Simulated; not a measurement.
# H_O in Al2O3 (R-3c), charge 0

Aim: the structure, spin and electronic states of H_O in Al2O3 (R-3c) with charge 0. The model is a cell of 80 host atoms with 1 O taken out and 1 H put in.

Main program and level: unnamed code; plane-wave PAW DFT, PBEsol; relaxation and single points of a defect supercell.

## Step 1: Set-up

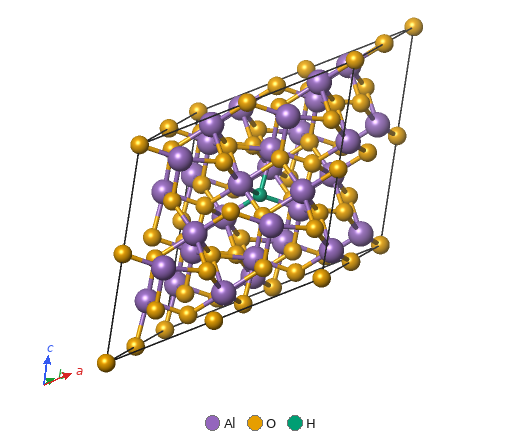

Start, viewed slightly off an axis; aluminium purple, oxygen orange, hydrogen teal. Bonds to atoms that aren't drawn are left out. Some periodic images of atoms are drawn too.

The cell holds 80 atoms: 32 Al, 47 O and 1 H. Its edges and angles: a = 10.278 Å, b = 10.278 Å, c = 10.278 Å, α = 55.3°, β = 55.3°, γ = 55.3°. It derives from Al2O3 (space group R-3c). Nearest the centre at fractional (0.625, 0.278, 0.472): H49 at 0.00 Å, Al2 at 1.86 Å, Al41 at 1.86 Å, Al53 at 1.97 Å, Al54 at 1.97 Å, O16 at 2.53 Å, O80 at 2.53 Å, O58 at 2.62 Å.

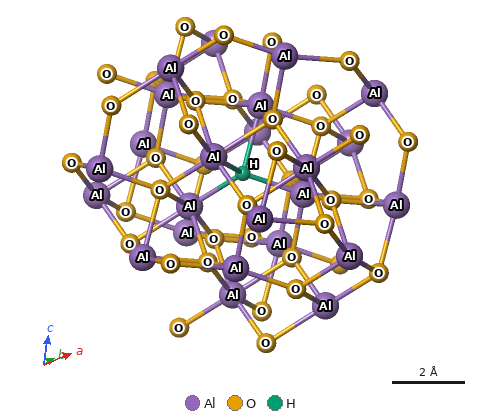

The atoms within 5 Å of the centre.

The host's dielectric constants go in as inputs: (3.29, 3.29, 3.26) for the electrons alone, (9.66, 9.66, 11.75) with the ions, from a response run on this crystal (DFPT, PBEsol) at that run's own cell.

The cell's shortest repeat is 9.5 Å.

The total moment is held at 1 μB.

## Step 2: Geometry, PBEsol

Each atom starts 0.05 Å or so off its site in a random direction: a symmetric start keeps its symmetry, and would miss off-centre moves and Jahn–Teller distortions. Forces are taken at one point at (¼, ¼, ¼). The electron count is odd, so at least one spin is unpaired; this run locks the moment at 1 μB.

q0_M1.relax/input.yaml reads:

```yaml
crystal:
  lattice:
    - [4.77330533, 2.75586912, 8.67524507]
    - [-4.77330533, 2.75586912, 8.67524507]
    - [0.0, -5.51173823, 8.67524507]
  atoms:
    - { symbol: Al, position: [0.3239766, 0.3239766, 0.3239766] }
    - { symbol: Al, position: [0.4260234, 0.4260234, 0.4260234] }
    - { symbol: Al, position: [0.0739766, 0.0739766, 0.0739766] }
    - { symbol: Al, position: [0.1760234, 0.1760234, 0.1760234] }
    - { symbol: O, position: [0.22208415, 0.02791585, 0.375] }
    - { symbol: O, position: [0.47208415, 0.125, 0.27791585] }
    - { symbol: O, position: [0.02791585, 0.375, 0.22208415] }
    - { symbol: O, position: [0.375, 0.22208415, 0.02791585] }
    - { symbol: O, position: [0.125, 0.27791585, 0.47208415] }
    - { symbol: O, position: [0.27791585, 0.47208415, 0.125] }
    - { symbol: Al, position: [0.3239766, 0.3239766, 0.8239766] }
    - { symbol: Al, position: [0.4260234, 0.4260234, 0.9260234] }
    - { symbol: Al, position: [0.0739766, 0.0739766, 0.5739766] }
    - { symbol: Al, position: [0.1760234, 0.1760234, 0.6760234] }
    - { symbol: O, position: [0.22208415, 0.02791585, 0.875] }
    - { symbol: O, position: [0.47208415, 0.125, 0.77791585] }
    - { symbol: O, position: [0.02791585, 0.375, 0.72208415] }
    - { symbol: O, position: [0.375, 0.22208415, 0.52791585] }
    - { symbol: O, position: [0.125, 0.27791585, 0.97208415] }
    - { symbol: O, position: [0.27791585, 0.47208415, 0.625] }
    - { symbol: Al, position: [0.3239766, 0.8239766, 0.3239766] }
    - { symbol: Al, position: [0.4260234, 0.9260234, 0.4260234] }
    - { symbol: Al, position: [0.0739766, 0.5739766, 0.0739766] }
    - { symbol: Al, position: [0.1760234, 0.6760234, 0.1760234] }
    - { symbol: O, position: [0.22208415, 0.52791585, 0.375] }
    - { symbol: O, position: [0.47208415, 0.625, 0.27791585] }
    - { symbol: O, position: [0.02791585, 0.875, 0.22208415] }
    - { symbol: O, position: [0.375, 0.72208415, 0.02791585] }
    - { symbol: O, position: [0.125, 0.77791585, 0.47208415] }
    - { symbol: O, position: [0.27791585, 0.97208415, 0.125] }
    - { symbol: Al, position: [0.3239766, 0.8239766, 0.8239766] }
    - { symbol: Al, position: [0.4260234, 0.9260234, 0.9260234] }
    - { symbol: Al, position: [0.0739766, 0.5739766, 0.5739766] }
    - { symbol: Al, position: [0.1760234, 0.6760234, 0.6760234] }
    - { symbol: O, position: [0.22208415, 0.52791585, 0.875] }
    - { symbol: O, position: [0.47208415, 0.625, 0.77791585] }
    - { symbol: O, position: [0.02791585, 0.875, 0.72208415] }
    - { symbol: O, position: [0.375, 0.72208415, 0.52791585] }
    - { symbol: O, position: [0.125, 0.77791585, 0.97208415] }
    - { symbol: O, position: [0.27791585, 0.97208415, 0.625] }
    - { symbol: Al, position: [0.8239766, 0.3239766, 0.3239766] }
    - { symbol: Al, position: [0.9260234, 0.4260234, 0.4260234] }
    - { symbol: Al, position: [0.5739766, 0.0739766, 0.0739766] }
    - { symbol: Al, position: [0.6760234, 0.1760234, 0.1760234] }
    - { symbol: O, position: [0.72208415, 0.02791585, 0.375] }
    - { symbol: O, position: [0.97208415, 0.125, 0.27791585] }
    - { symbol: O, position: [0.52791585, 0.375, 0.22208415] }
    - { symbol: O, position: [0.875, 0.22208415, 0.02791585] }
    - { symbol: H, position: [0.625, 0.27791585, 0.47208415] }
    - { symbol: O, position: [0.77791585, 0.47208415, 0.125] }
    - { symbol: Al, position: [0.8239766, 0.3239766, 0.8239766] }
    - { symbol: Al, position: [0.9260234, 0.4260234, 0.9260234] }
    - { symbol: Al, position: [0.5739766, 0.0739766, 0.5739766] }
    - { symbol: Al, position: [0.6760234, 0.1760234, 0.6760234] }
    - { symbol: O, position: [0.72208415, 0.02791585, 0.875] }
    - { symbol: O, position: [0.97208415, 0.125, 0.77791585] }
    - { symbol: O, position: [0.52791585, 0.375, 0.72208415] }
    - { symbol: O, position: [0.875, 0.22208415, 0.52791585] }
    - { symbol: O, position: [0.625, 0.27791585, 0.97208415] }
    - { symbol: O, position: [0.77791585, 0.47208415, 0.625] }
    - { symbol: Al, position: [0.8239766, 0.8239766, 0.3239766] }
    - { symbol: Al, position: [0.9260234, 0.9260234, 0.4260234] }
    - { symbol: Al, position: [0.5739766, 0.5739766, 0.0739766] }
    - { symbol: Al, position: [0.6760234, 0.6760234, 0.1760234] }
    - { symbol: O, position: [0.72208415, 0.52791585, 0.375] }
    - { symbol: O, position: [0.97208415, 0.625, 0.27791585] }
    - { symbol: O, position: [0.52791585, 0.875, 0.22208415] }
    - { symbol: O, position: [0.875, 0.72208415, 0.02791585] }
    - { symbol: O, position: [0.625, 0.77791585, 0.47208415] }
    - { symbol: O, position: [0.77791585, 0.97208415, 0.125] }
    - { symbol: Al, position: [0.8239766, 0.8239766, 0.8239766] }
    - { symbol: Al, position: [0.9260234, 0.9260234, 0.9260234] }
    - { symbol: Al, position: [0.5739766, 0.5739766, 0.5739766] }
    - { symbol: Al, position: [0.6760234, 0.6760234, 0.6760234] }
    - { symbol: O, position: [0.72208415, 0.52791585, 0.875] }
    - { symbol: O, position: [0.97208415, 0.625, 0.77791585] }
    - { symbol: O, position: [0.52791585, 0.875, 0.72208415] }
    - { symbol: O, position: [0.875, 0.72208415, 0.52791585] }
    - { symbol: O, position: [0.625, 0.77791585, 0.97208415] }
    - { symbol: O, position: [0.77791585, 0.97208415, 0.625] }
  host:
    repeats: [2, 2, 2]
    atoms:
      - { symbol: Al, position: [0.6479532, 0.6479532, 0.6479532] }
      - { symbol: Al, position: [0.8520468, 0.8520468, 0.8520468] }
      # ... 8 more atoms of the perfect host
basis:
  ecutwfc: 420
  xc_grid: 2
hamiltonian:
  xc: pbesol
  pseudopotentials: { kind: paw, paw: { folder: soft_1 }, xc_functional: pbe }
kpoints:
  mp_grid: { grid: [1, 1, 1], shift: [0.25, 0.25, 0.25] }
magnetization:
  spin_polarized: true
  initial_magnetization: 1
  spin_locking: { lock_magnetization: hard }
scf:
  occupations: { method: fixed }
  max_iter: 100
output:
  forces: true
  charged_corrections:
    epsilon: [3.29, 3.29, 3.26]
    static_epsilon: [9.66, 9.66, 11.75]
    defect_position: [0.625, 0.277916, 0.472084]
relax:
  f_tol: 0.02
  max_steps: 80
  random_displacement: { amplitude: 0.05, seed: 3378 }
checkpoint:
  write: "../q0_M1.relax.run"
  compress: false
  write_wavefunctions: true
  write_every: 100000
```

On the command line:

```console
> dft run input.yaml --threads 4 --pin off --max-ram 7536MiB --backend cpu --events-out ev --progress --plain --runs-dir out
```

Numbers of over 12 decimals in the logs are rounded to 6 here.

The log of the run:

```text
[... repeated set-up lines and file paths are left out, and long positions are rounded to six places ...]
Engine: dft, aarch64-unknown-linux-gnu
Pseudopotentials: kind: paw
Pseudopotential: Al, paw, valence charge 3, recommended cutoff 420 eV (normal), soft_1/Al.paw
Pseudopotential: O, paw, valence charge 6, recommended cutoff 420 eV (normal), soft_1/O.paw
Pseudopotential: H, paw, valence charge 1, recommended cutoff 420 eV (normal), soft_1/H.paw
Functional definition: PBEsol
  exchange = pbesol_x
  correlation = pbesol_c
Crystal: 80 atoms, lattice volume = 684.717 Å³
Basis set: ecut = 420 eV, 13355 PW (Γ), exchange–correlation on 144×144×144 points (8 copies of the dense FFT grid, shifted against one another)
Bands: 270, of which v1, the nominal top of the filled ones, is band 190 counted from 1 (189 counted from 0)
Symmetry: 1 space group operations
k-points: 1
Non-local potential: Al, projectors of the file, l = 0: 2, l = 1: 2, l = 2: 1
Non-local potential: O, projectors of the file, l = 0: 2, l = 1: 2, l = 2: 1
Non-local potential: H, projectors of the file, l = 0: 2, l = 1: 1
PAW form: soft (Blöchl's): semilocal exchange-correlation on the pseudo side does not see the compensation charge
PAW frozen core: Al, regenerated for the run's functional, and the local potential with it (the file was generated under x = pbe(κ = 0.804, μ = 0.219515), c = pbe(β = 0.066725))
PAW frozen core: O, regenerated for the run's functional, and the local potential with it (the file was generated under x = pbe(κ = 0.804, μ = 0.219515), c = pbe(β = 0.066725))
PAW one-centre angular grid: Al, 110 points (default); XC on 64 Gauss nodes
PAW one-centre angular grid: O, 110 points (default); XC on 64 Gauss nodes
PAW one-centre angular grid: H, 110 points (default); XC on 64 Gauss nodes
Initial density: superposition of atomic densities (chi_scale 0.1, normalization cell, long waves kept (reshape's long-wave potential 0.27 eV rms))
Starting moments: Σ|m| = 1 μB on 80 of 80 sites
Initial wavefunctions: pseudopotential atomic-orbital guess
Functional: x = pbesol(κ = 0.804, μ = 0.123457), c = pbesol(β = 0.046)
SCF iter   1: F=—  HF=-43303.209289 eV  |F-HF|=—  |Δ(HF+E_count)|=         —  Δρ=5.86e-2 (↑5.80e-2 ↓5.86e-2)  dr2=8.90e1  dr2_m=1.04e-1  M=1.000 μB ∫|m|=1.006 μB  β_m=0.30  ethr=3.10e-3  ⟨swp⟩=4.0  Hψ=1664  notcnv=0  defer=154
preconditioner: auto → Resta (q_TF=auto, 2.472 Å⁻¹)  ε∞=3.3  [insulator: Δε(μ)=0.413 eV  Ē_g=18.187 eV  n_scr=174 (ndim 8)  ℏωp=27.6 eV  f_vac=0.000  ε∞_Penn≈3.3]
spin=Collinear: Resta preconditioning applied to the charge; magnetization (m = ρ↑ − ρ↓) channel mixes plain (no charge-response kernel on spin).
SCF iter   2: F=—  HF=-43284.249558 eV  |F-HF|=—  |Δ(HF+E_count)|=    1.90e1  Δρ=2.87e-2 (↑2.85e-2 ↓2.87e-2)  dr2=2.27e1  dr2_m=5.52e-2  M=1.000 μB ∫|m|=1.011 μB  β_m=0.43  ethr=3.10e-3  ⟨swp⟩=2.5  Hψ=908  notcnv=0  defer=153
SCF iter   3: F=—  HF=-43278.205776 eV  |F-HF|=—  |Δ(HF+E_count)|=    6.04e0  Δρ=1.22e-2 (↑1.22e-2 ↓1.21e-2)  dr2=2.16e0  dr2_m=6.70e-3  M=1.000 μB ∫|m|=1.025 μB  β_m=0.69  ethr=3.10e-3  ⟨swp⟩=2.0  Hψ=770  notcnv=0  defer=154
SCF iter   4: F=—  HF=-43277.787492 eV  |F-HF|=—  |Δ(HF+E_count)|=   4.18e-1  Δρ=1.04e-3 (↑1.04e-3 ↓9.85e-4)  dr2=2.00e-2  dr2_m=3.72e-4  M=1.000 μB ∫|m|=1.044 μB  β_m=0.82  ethr=5.69e-4  ⟨swp⟩=2.0  Hψ=620  notcnv=0  defer=157
SCF iter   5: F=—  HF=-43277.793707 eV  |F-HF|=—  |Δ(HF+E_count)|=   6.22e-3  Δρ=4.71e-4 (↑4.71e-4 ↓4.53e-4)  dr2=4.48e-3  dr2_m=1.88e-5  M=1.000 μB ∫|m|=1.041 μB  β_m=0.76  ethr=5.28e-6  ⟨swp⟩=2.5  Hψ=802  notcnv=0  defer=157
SCF iter   6: F=—  HF=-43277.793960 eV  |F-HF|=—  |Δ(HF+E_count)|=   2.53e-4  Δρ=1.88e-4 (↑1.87e-4 ↓1.88e-4)  dr2=7.11e-4  dr2_m=1.59e-6  M=1.000 μB ∫|m|=1.041 μB  β_m=0.75  ethr=1.18e-6  ⟨swp⟩=2.0  Hψ=818  notcnv=0  defer=157
SCF iter   7: F=—  HF=-43277.794054 eV  |F-HF|=—  |Δ(HF+E_count)|=   9.42e-5  Δρ=4.63e-5 (↑4.54e-5 ↓4.63e-5)  dr2=6.14e-5  dr2_m=5.52e-7  M=1.000 μB ∫|m|=1.041 μB  β_m=0.83  ethr=1.87e-7  ⟨swp⟩=2.0  Hψ=744  notcnv=0  defer=157
SCF iter   8: F=-43277.794092 eV  HF=-43277.794091 eV  |F-HF|=2.28e-7  |Δ(HF+E_count)|=   3.70e-5  Δρ=1.52e-5 (↑1.52e-5 ↓1.49e-5)  dr2=6.21e-6  dr2_m=1.35e-8  M=1.000 μB ∫|m|=1.041 μB  ethr=2.64e-9  ⟨swp⟩=3.5  Hψ=1307  notcnv=0
SCF 1 converged in 8 iterations: F = -43277.794092 eV  dr2 = 6.21e-6
  greatest PAW one-centre occupation: 0.867 electrons in one spin orbital (limit 2), on the O atom at site 17 (counted from 0), in its partial waves of l = 0
relax step   1: F+E_penalty+E_count = -43277.79409159 eV  Δ(F+E_penalty+E_count) = +0.000e0 eV  max|allowed force component| = 1.729e0 eV/Å  Δτ_max = 0.0000 Å  (8 SCF iters, dr2 threshold 1.00e-5 eV, accepted)
[... the SCF cycles and remarks between the steps are left out from here to the last step ...]
relax step   2: F+E_penalty+E_count = -43279.23954389 eV  Δ(F+E_penalty+E_count) = -1.445e0 eV  max|allowed force component| = 9.946e-1 eV/Å  Δτ_max = 0.0884 Å  (5 SCF iters, dr2 threshold 1.00e-4 eV, accepted)
relax step   3: F+E_penalty+E_count = -43279.80792692 eV  Δ(F+E_penalty+E_count) = -5.684e-1 eV  max|allowed force component| = 1.118e0 eV/Å  Δτ_max = 0.1662 Å  (6 SCF iters, dr2 threshold 6.18e-5 eV, accepted)
relax step   4: F+E_penalty+E_count = -43279.99262639 eV  Δ(F+E_penalty+E_count) = -1.847e-1 eV  max|allowed force component| = 5.152e-1 eV/Å  Δτ_max = 0.1410 Å  (5 SCF iters, dr2 threshold 1.00e-4 eV, accepted)
relax step   5: F+E_penalty+E_count = -43280.04442820 eV  Δ(F+E_penalty+E_count) = -5.180e-2 eV  max|allowed force component| = 1.400e-1 eV/Å  Δτ_max = 0.1203 Å  (5 SCF iters, dr2 threshold 5.63e-5 eV, accepted)
relax step   6: F+E_penalty+E_count = -43280.05410641 eV  Δ(F+E_penalty+E_count) = -9.678e-3 eV  max|allowed force component| = 7.625e-2 eV/Å  Δτ_max = 0.0322 Å  (6 SCF iters, dr2 threshold 1.45e-6 eV, accepted)
relax step   7: F+E_penalty+E_count = -43280.05605872 eV  Δ(F+E_penalty+E_count) = -1.952e-3 eV  max|allowed force component| = 3.631e-2 eV/Å  Δτ_max = 0.0149 Å  (6 SCF iters, dr2 threshold 4.29e-7 eV, accepted)
SCF iter   1: F=—  HF=-43280.056660 eV  |F-HF|=—  |Δ(HF+E_count)|=         —  Δρ=2.99e-4 (↑2.99e-4 ↓2.37e-4)  dr2=1.59e-3  dr2_m=5.04e-5  M=1.000 μB ∫|m|=1.044 μB  β_m=0.30  ethr=5.51e-6  ⟨swp⟩=5.0  Hψ=1001  notcnv=0  defer=157
SCF iter   2: F=—  HF=-43280.056452 eV  |F-HF|=—  |Δ(HF+E_count)|=   2.08e-4  Δρ=2.17e-4 (↑2.17e-4 ↓1.69e-4)  dr2=8.15e-4  dr2_m=2.80e-5  M=1.000 μB ∫|m|=1.044 μB  β_m=0.65  ethr=4.20e-7  ⟨swp⟩=1.5  Hψ=557  notcnv=0  defer=157
SCF iter   3: F=—  HF=-43280.056243 eV  |F-HF|=—  |Δ(HF+E_count)|=   2.09e-4  Δρ=3.63e-5 (↑3.63e-5 ↓3.23e-5)  dr2=2.28e-5  dr2_m=3.12e-7  M=1.000 μB ∫|m|=1.044 μB  β_m=0.62  ethr=2.15e-7  ⟨swp⟩=2.0  Hψ=677  notcnv=0  defer=153
SCF iter   4: F=—  HF=-43280.056709 eV  |F-HF|=—  |Δ(HF+E_count)|=   4.67e-4  Δρ=1.21e-5 (↑1.21e-5 ↓1.16e-5)  dr2=2.49e-6  dr2_m=2.63e-8  M=1.000 μB ∫|m|=1.044 μB  β_m=0.75  ethr=6.02e-9  ⟨swp⟩=2.0  Hψ=719  notcnv=0  defer=152
SCF iter   5: F=—  HF=-43280.056709 eV  |F-HF|=—  |Δ(HF+E_count)|=   2.64e-7  Δρ=2.36e-6 (↑2.15e-6 ↓2.36e-6)  dr2=1.16e-7  dr2_m=2.64e-9  M=1.000 μB ∫|m|=1.044 μB  β_m=0.79  ethr=6.57e-10  ⟨swp⟩=2.0  Hψ=665  notcnv=0  defer=152
iter 6 did not close the SCF: its close was put off for a magnetic moment that had not settled (scf_convergence_deferred on its scf_iter line)
SCF iter   6: F=-43280.056709 eV  HF=-43280.056709 eV  |F-HF|=2.01e-8  |Δ(HF+E_count)|=   6.39e-9  Δρ=1.39e-6 (↑1.39e-6 ↓1.30e-6)  dr2=3.25e-8  dr2_m=7.74e-10  M=1.000 μB ∫|m|=1.044 μB  β_m=0.72  ethr=2.64e-11  ⟨swp⟩=3.5  Hψ=1256  notcnv=0
SCF iter   7: F=-43280.056709 eV  HF=-43280.056709 eV  |F-HF|=1.53e-10  |Δ(HF+E_count)|=   4.36e-9  Δρ=3.93e-7 (↑3.93e-7 ↓3.12e-7)  dr2=2.21e-9  dr2_m=1.90e-10  M=1.000 μB ∫|m|=1.044 μB  ethr=8.57e-12  ⟨swp⟩=1.0  Hψ=1293  notcnv=0
SCF 8 converged in 7 iterations: F = -43280.056709 eV  dr2 = 2.21e-9
relax step   8: F+E_penalty+E_count = -43280.05670920 eV  Δ(F+E_penalty+E_count) = -6.505e-4 eV  max|allowed force component| = 1.615e-2 eV/Å  Δτ_max = 0.0091 Å  (7 SCF iters, accepted)
NSCF: frozen V_eff on 1 k-points
the band table was solved once a step of the walk had ended and its energy, with any forces and stress, was formed, with the checks that follow a solve (2825 applications of the Hamiltonian). They found nothing against the state; [...]
SCF converged after 7 iterations
Stability checked in part: among states of this total moment the steps that led to this state did not find it unstable. No probe was made; neither looks for a lower state of another moment (fixed_total_moment; see scf.lower_state_search)
Magnetization: 1.0000 μB (190.0000 up, 189.0000 down)
Absolute magnetization: 1.0467 μB (∫|ρ↑−ρ↓|, with the PAW one-centre terms)
Spin contamination: 0.0019 ħ² per cell (⟨S²⟩ above its minimum at these occupations)
Per-site moments (μB) at R_I (Å): [(0.000353934, 0.760459), (0.063111, 0.772788), (0.000138739, 0.766374), [... 77 left out ...]
Free energy (F): -43280.056709 eV
Harris-Foulkes:  -43280.056709 eV  (|F-HF|=1.53e-10)
Internal energy: -43280.056709 eV  (E = F + TS)
E sigma→0 (E₀):  -43280.056709 eV
Fermi energy:    12.729781 (↑ 12.729781, ↓ 7.372532) eV
--- Per-component energies (eV) ---
  E_band       = 423.775290
  E_kinetic    = 8937.076142
  E_local      = -15708.922124  (includes V_loc(G=0)·N_el)
  E_nonlocal   = 2776.552876
  E_hartree    = 5968.300444
  E_xc         = -4617.754816
  E_vxc        = -5334.615359  (∫ρ·V_xc dr)
  E_paw        = -22022.405904  (= ΣΔE_a)
  E_vpaw       = -2182.953591  (= ΣTr[D̂ρ^β])
  E_aug_tail   = 0.036254  (compensation charges beyond the density's cutoff)
  E_ewald      = -18615.210564
  E_core_change = 2.270982  (= ΣΔE_core)
  E_smearing   = -0.000000  (= −TS)
  E_closure    = 0.000000  (closes the sum)
  Σ components = -43280.056709   (vs F -43280.056709, Δ=0.00e0)
--- Forces (eV/Å), atoms counted from 1 ---
  atom   1  Al     0.00049128     0.00551591     0.00292645
  atom   2  Al    -0.00475926     0.00382474     0.00214626
  [... 13 atoms left out ...]
  atom  16  O     -0.00058323     0.00227884    -0.00171718
  [... 1 atom left out ...]
  atom  18  O      0.00666695    -0.00515460     0.00252129
  [... 22 atoms left out ...]
  atom  41  Al     0.00637367    -0.00305076     0.00698732
  [... 3 atoms left out ...]
  atom  45  O     -0.00420149     0.00024568     0.00477051
  [... 3 atoms left out ...]
  atom  49  H     -0.00353664     0.00527907    -0.00155976
  [... 3 atoms left out ...]
  atom  53  Al     0.00339317     0.00365258     0.00130575
  atom  54  Al     0.00645845    -0.00217751     0.01333885
  [... 3 atoms left out ...]
  atom  58  O      0.00627589    -0.00384112    -0.00100384
  [... 21 atoms left out ...]
  atom  80  O     -0.00215848    -0.00373471    -0.01614596
  max |Σ_I F_I| component: 1.69e-5 eV/Å
--- Band table (eV) ---
  k-point 0 ↑: bands = ["-11.6324", "-11.1141", "-10.6867", "-10.6643", [... 262 left out ...] "20.3804", "20.4812", "20.4959", "20.5631"]
  k-point 0 ↓: bands = ["-11.6255", "-11.1070", "-10.6807", "-10.6571", [... 262 left out ...] "20.4027", "20.5010", "20.5396", "20.5830"]
--- Relaxed structure (8 steps of the walk, 8 accepted, 0 SCFs on fresh bases) ---
  F+E_penalty+E_count = -43280.05670920 eV   max|allowed force component| = 1.615e-2 eV/Å
  atoms:
    - { symbol: Al, position: [0.321077, 0.322051, 0.324261] }
    - { symbol: Al, position: [0.417812, 0.423804, 0.428941] }
    [... 13 atoms left out ...]
    - { symbol: O, position: [0.473474, 0.127333, 0.773162] }
    [... 1 atom left out ...]
    - { symbol: O, position: [0.363399, 0.217482, 0.529026] }
    [... 22 atoms left out ...]
    - { symbol: Al, position: [0.836578, 0.324853, 0.320369] }
    [... 3 atoms left out ...]
    - { symbol: O, position: [0.719289, 0.032572, 0.375038] }
    [... 3 atoms left out ...]
    - { symbol: H, position: [0.660863, 0.279305, 0.465970] }
    [... 3 atoms left out ...]
    - { symbol: Al, position: [0.561462, 0.078568, 0.574192] }
    - { symbol: Al, position: [0.684443, 0.175468, 0.672271] }
    [... 3 atoms left out ...]
    - { symbol: O, position: [0.882163, 0.222055, 0.530164] }
    [... 21 atoms left out ...]
    - { symbol: O, position: [0.774528, 0.979100, 0.621795] }
```

Elapsed: 2.3 min, on 4 threads of Arm Neoverse V1, shared host; peak memory 2.2 GiB; 9 min of CPU time.

(Part 1 of 2 ends here.)

[Logs are printed without paths, hosts, clocks, repeated set-up lines and the standing remarks that a program may print on its own settings, such as how far it seeks lower states.]

[Hosts, paths, dates, database ids (printed as entryN), source tags and the programs' standing remarks are cut or masked in the printed files.]

[A defect's name tells the site on which it was built; relaxed atoms can leave that site.]

[For some hosts the program warned that the k-mesh of the response run may be too coarse for force constants and the static dielectric constant; such warnings are not shown here.]
